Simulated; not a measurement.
# Formation energy and levels of the complex V_Al-Bi_N in AlN (F-43m)

Aim: at which Fermi levels does V_Al-Bi_N in AlN (F-43m) change its charge? The model is a cell of 54 host atoms with 1 site emptied and Bi put on another atom's site.

Main program and level: unnamed code; place-levels on r2SCAN runs: charge-transition levels and formation energies with image-charge correction and potential alignment at the atomic sites; PAW set soft_1.

### 1. Set-up

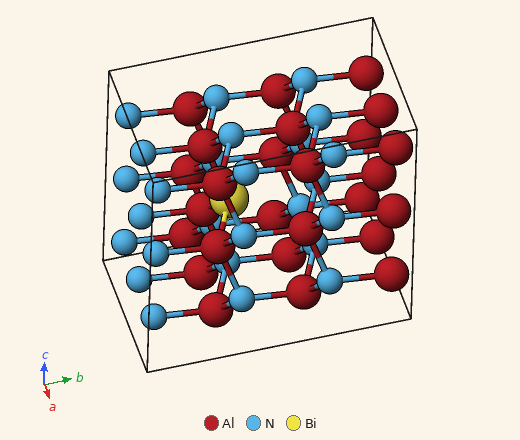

Start, viewed slightly off an axis; aluminium red, nitrogen blue, bismuth yellow.

The cell holds 53 atoms: 26 Al, 26 N and 1 Bi. Its edges and angles: a = 9.269 Å, b = 9.269 Å, c = 9.269 Å, α = 60.0°, β = 60.0°, γ = 60.0°. It derives from AlN (space group F-43m). Nearest the centre at fractional (0.375, 0.542, 0.708): Bi30 at 0.95 Å, Al29 at 2.38 Å, N34 at 2.38 Å, Al46 at 2.38 Å, Al25 at 2.38 Å, N18 at 2.38 Å, N35 at 2.38 Å, N28 at 3.23 Å.

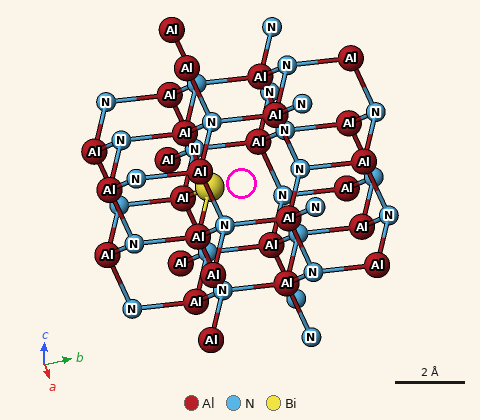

The atoms within 5 Å of the centre. A ring marks the centre wherever it is empty.

Structure file:

```xyz
53
Lattice="0.0000 6.5542 6.5542 6.5542 0.0000 6.5542 6.5542 6.5542 0.0000" Properties=species:S:1:pos:R:3 pbc="T T T"
Al    0.0000    0.0000    0.0000
N     1.0924    1.0924    1.0924
Al    2.1847    2.1847    0.0000
N     3.2771    3.2771    1.0924
Al    4.3695    4.3695    0.0000
N     5.4618    5.4618    1.0924
Al    2.1847    0.0000    2.1847
N     3.2771    1.0924    3.2771
Al    4.3695    2.1847    2.1847
N     5.4618    3.2771    3.2771
Al    6.5542    4.3695    2.1847
N     7.6466    5.4618    3.2771
Al    4.3695    0.0000    4.3695
N     5.4618    1.0924    5.4618
Al    6.5542    2.1847    4.3695
N     7.6466    3.2771    5.4618
Al    8.7389    4.3695    4.3695
N     9.8313    5.4618    5.4618
Al    0.0000    2.1847    2.1847
N     1.0924    3.2771    3.2771
Al    2.1847    4.3695    2.1847
N     3.2771    5.4618    3.2771
Al    4.3695    6.5542    2.1847
N     5.4618    7.6466    3.2771
Al    2.1847    2.1847    4.3695
N     3.2771    3.2771    5.4618
Al    4.3695    4.3695    4.3695
N     5.4618    5.4618    5.4618
Al    6.5542    6.5542    4.3695
Bi    7.6466    7.6466    5.4618
Al    4.3695    2.1847    6.5542
N     5.4618    3.2771    7.6466
Al    6.5542    4.3695    6.5542
N     7.6466    5.4618    7.6466
N     9.8313    7.6466    7.6466
Al    0.0000    4.3695    4.3695
N     1.0924    5.4618    5.4618
Al    2.1847    6.5542    4.3695
N     3.2771    7.6466    5.4618
Al    4.3695    8.7389    4.3695
N     5.4618    9.8313    5.4618
Al    2.1847    4.3695    6.5542
N     3.2771    5.4618    7.6466
Al    4.3695    6.5542    6.5542
N     5.4618    7.6466    7.6466
Al    6.5542    8.7389    6.5542
N     7.6466    9.8313    7.6466
Al    4.3695    4.3695    8.7389
N     5.4618    5.4618    9.8313
Al    6.5542    6.5542    8.7389
N     7.6466    7.6466    9.8313
Al    8.7389    8.7389    8.7389
N     9.8313    9.8313    9.8313
```

The host's dielectric constants go in as inputs: 4.64 for the electrons alone, 8.51 with the ions, computed on the host (DFPT, PBEsol, on the r2SCAN cell), and a cell off the functional's own equilibrium shifts the ionic part.

The cell's shortest repeat is 9.3 Å.

### 2. The runs of each charge state

Levels follow from differences of total energies between charge states, each relaxed by itself.

Random displacements of about 0.05 Å break the site symmetry at the start, so that the relaxation can reach a distorted minimum if there is one. Forces are taken at one point at (¼, ¼, ¼). The cell holds 3 electrons more than the neutral one, with a uniform background that keeps it neutral on the whole.

The sampling was tested on the host first: at the k-points planned (1x1x1 shifted 0.25 0.25 0.25) its energy lies 0.045 eV an atom from the dense-mesh value, so the final energies take a denser sampling.

One state's input; the others differ in charge, spin, start and seed, and in occupations where the table says so.

qm3.relax/input.yaml

```yaml
crystal:
  lattice:
    - [0.0, 2.18472995, 2.18472995]
    - [2.18472995, 0.0, 2.18472995]
    - [2.18472995, 2.18472995, 0.0]
  atoms:
    - { symbol: Al, position: [0.0, 0.0, 0.0] }
    - { symbol: "N", position: [0.25, 0.25, 0.25] }
  supercell: [3, 3, 3]
  defects: [{ vacancy: 34 }, { substitution: { at: 29, symbol: Bi } }]
total_charge: -3
basis:
  ecutwfc: 500
  xc_grid: 2
hamiltonian:
  xc: r2scan
  pseudopotentials: { kind: paw, paw: { folder: soft_1 } }
kpoints:
  mp_grid: { grid: [1, 1, 1], shift: [0.25, 0.25, 0.25] }
scf:
  occupations: { method: fixed }
  max_iter: 80
output:
  forces: true
  charged_corrections:
    epsilon: 4.64
    static_epsilon: 8.51
    defect_position: [0.375, 0.541667, 0.708333]
relax:
  f_tol: 0.02
  max_steps: 80
  random_displacement: { amplitude: 0.05, seed: 6369 }
checkpoint:
  write: "../qm3.relax.run"
  compress: false
  write_wavefunctions: true
  write_every: 100000
```

On the command line:

```
$ dft run input.yaml --threads 4 --pin off --max-ram 7536MiB --backend cpu --events-out ev --progress --plain --runs-dir out
```

Defect states can disperse in a cell of this size, so the energy is taken again at a 2×2×2 shifted mesh, on the relaxed structure.

The run of this state that the levels use, under r2SCAN:

qm3.point/input.yaml

```yaml
crystal:
  checkpoint: "../qm3.relax.run"
  host: checkpoint
total_charge: -3
basis:
  ecutwfc: 500
  xc_grid: 2
hamiltonian:
  xc: r2scan
  pseudopotentials: { kind: paw, paw: { folder: soft_1 } }
kpoints:
  mp_grid: { grid: [2, 2, 2], shift: [0.5, 0.5, 0.5] }
scf:
  occupations: { method: fermi_dirac, width: 0.01 }
  max_iter: 80
output:
  forces: true
  eigenvalues: true
  charged_corrections:
    epsilon: 4.64
    static_epsilon: 8.51
    defect_position: [0.375, 0.541667, 0.708333]
  eigenstates: { localisation: true }
  populations: true
checkpoint:
  read: "../qm3.relax.run"
  write: "../qm3.point.run"
  compress: false
  write_wavefunctions: false
  write_every: 100000
```

Relaxations under r2SCAN at one point at (¼, ¼, ¼); times on 4 threads of Arm Neoverse V1, shared host:

```
charge  moment (μB)  occupations    outcome  steps  largest displacement against the far atoms (Å)     time
    −3            0        fixed  converged     12                                            1.17     89 s
    −3            2        fixed  converged     11                                            1.00    4 min
    −2            1        fixed  converged     10                                            1.08  3.2 min
    −1            0        fixed  converged     11                                            1.02     90 s
    −1            2        fixed  converged     10                                            1.21  3.1 min
     0            1        fixed  converged     11                                            1.18  3.7 min
    +1            0        fixed  converged     16                                            1.38  2.5 min
    +1            2        fixed  converged     38                                            1.51   11 min
```

Single points under r2SCAN at a 2×2×2 shifted mesh; times on 4 threads of Arm Neoverse V1, shared host:

```csv
charge,moment (μB),occupations,outcome,time
−3,0,fermi-dirac,converged,44 s
−3,2,fermi-dirac,converged,1.9 min
−2,1,fermi-dirac,converged,1.9 min
−1,0,fermi-dirac,converged,48 s
−1,2,fermi-dirac,converged,2.1 min
0,1,fermi-dirac,converged,1.8 min
+1,0,fermi-dirac,converged,45 s
+1,2,fermi-dirac,converged,1.9 min
```

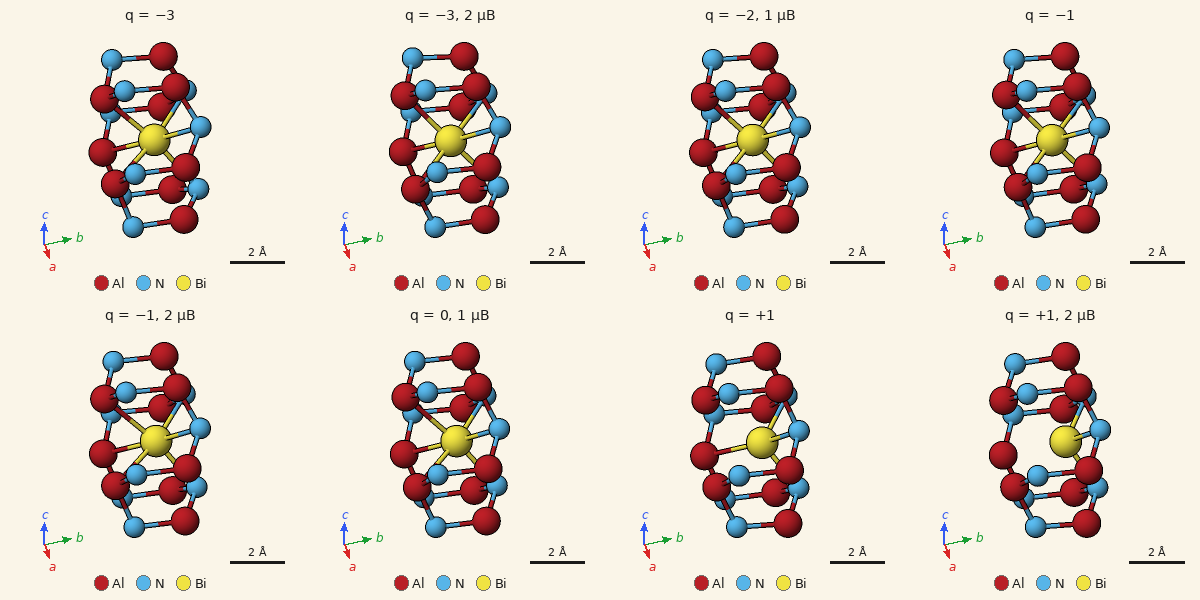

The structures near the centre after relaxation with r2SCAN, by charge.

Distances (Å) from the ideal centre to the nearest atoms after relaxation with r2SCAN:

```csv
charge,moment (μB),1.,2.,3.,4.,5.,6.
−3,0,Bi 0.18,Al 2.42,Al 2.43,Al 2.43,N 2.73,N 2.74
−3,2,Bi 0.07,Al 2.50,Al 2.51,N 2.62,Al 2.67,N 2.68
−2,1,Bi 0.11,Al 2.47,Al 2.50,Al 2.50,N 2.64,N 2.64
−1,0,Bi 0.06,N 2.53,N 2.53,Al 2.53,Al 2.55,Al 2.56
−1,2,Bi 0.24,Al 2.49,Al 2.49,Al 2.51,N 2.59,N 2.59
0,1,Bi 0.21,N 2.52,N 2.53,N 2.54,Al 2.55,Al 2.56
+1,0,Bi 0.47,N 2.40,N 2.53,N 2.54,Al 2.54,Al 2.55
+1,2,Bi 0.54,N 2.53,Al 2.54,N 2.54,Al 2.54,Al 2.54
```

(Continued in part 2 of 2.)

[Logs are printed without paths, hosts, clocks, repeated set-up lines and the standing remarks that a program may print on its own settings, such as how far it seeks lower states.]

[Hosts, paths, dates, database ids (printed as entryN), source tags and the programs' standing remarks are cut or masked in the printed files.]

[Where a table of states has a column of steps, it counts the stored structures, which are thinned; the runs took as many ionic steps or more.]

[A defect's name tells the site on which it was built; relaxed atoms can leave that site.]

[For some hosts the program warned that the k-mesh of the response run may be too coarse for force constants and the static dielectric constant; such warnings are not shown here.]
